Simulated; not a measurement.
# Monolayer 1H-TiS₂ as photoemission might map it

A single sheet of 1H-TiS₂, cut from the crystal (space group P6₃/mmc), with relaxed atoms (a = 3.348 Å in the plane). On the left, the states along lines of the zone; on the right, cuts at fixed wave vector, each scaled to its own maximum. Calculated with the PBEsol functional (a plane-wave cutoff of 420 eV and 12 × 12 × 1 k-points). Zero is the highest filled state on the path.

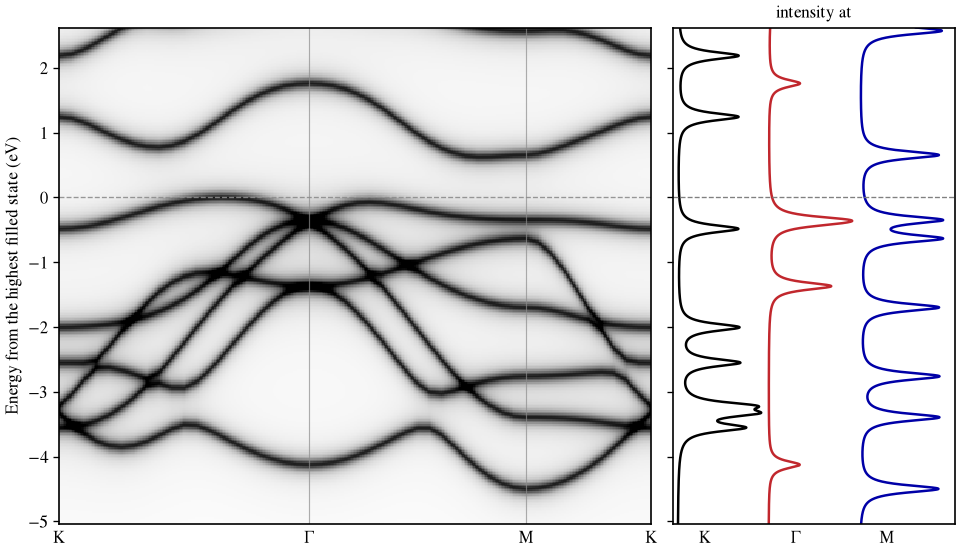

**At which energies does the curve at K peak, counting down from zero?** At −0.49, −2.00, −2.55 and −3.23 eV (and deeper ones).

**Is this a metal or does it have a gap?** The highest filled state on the path lies between Γ and K, about 35 % of the way from Γ, the lowest empty one between M and Γ, about 22 % of the way from M: an indirect gap of 0.62 eV, with 0.89 eV for the smallest vertical step, between K and Γ, about 45 % of the way from K.

For this picture levels are drawn 140 meV wide (full width at half height), and joined by number between the computed points, so a crossing can look like a narrow gap; dark means much weight. The map holds no matrix elements and no lifetime beyond the drawn width, so a measured spectrum would differ in brightness. Photoemission itself sees only the part below zero. Crystals of TiS₂ usually have another space group, which can be a matter of how the sheets are stacked. Gaps from this functional are too small as a rule. Spin–orbit coupling is left out.

Cost of the run (SCF, states at listed k-points, fields at the nuclei and DOS, PBEsol, TiS2, 3 atoms, k-mesh 12×12×1, cutoff 420 eV): 2.8 s of wall time on 8 threads of Intel Xeon at 2.60GHz (Ice Lake), shared host.
